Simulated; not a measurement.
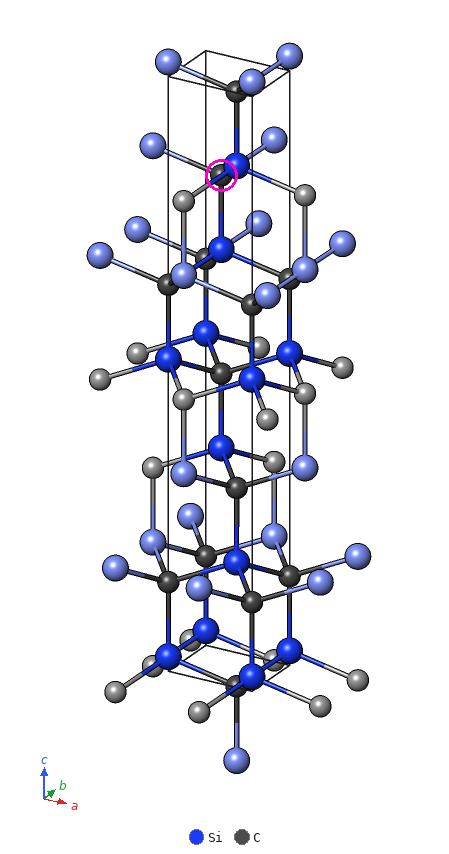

The crystal in a ball-and-stick representation, seen slightly off an axis. Lines trace the edges of the unit cell. Every bond is drawn to its end, so some atoms lie outside the box, in fainter colours.

Size of the cell: a = 3.118 Å, b = 3.120 Å, c = 15.321 Å, α = 90.00°, β = 90.00°, γ = 119.98°.

Bonds shown: C–Si up to 2.17 Å (cut-off distances).

Question: Read off the composition.

Answer: SiC. The cell holds 6 Si, 6 C, counting shared atoms by their share.

Question: Give the coordination environment of Si.

Answer: Each Si has four C in a tetrahedral arrangement at about 1.9 Å.

Question: In how many dimensions do the bonds extend?

Answer: The bonds build a three-dimensional framework.

It goes back to a measured structure from the Crystallography Open Database. The cell was then strained or its atoms displaced on purpose. The atoms were relaxed in a fixed cell with the program, DFT, PBE, plane-wave PAW, scalar-relativistic, frozen cores.

At this level of theory the cell isn't at rest (stretched, at -5 GPa), so its distances can differ from those at equilibrium, the more so the softer the solid.

Cost: the run behind this (12 atoms in its input) took 24 s of wall time on 4 threads of Intel Xeon Platinum 8488C (Sapphire Rapids), with a peak memory of 0.93 GiB. Command: `dft run input.yaml --threads 4 --pin off --max-ram 8192MiB --backend cpu --events-out ev --progress --plain --runs-dir out`. The host was shared, and the program was a development build.
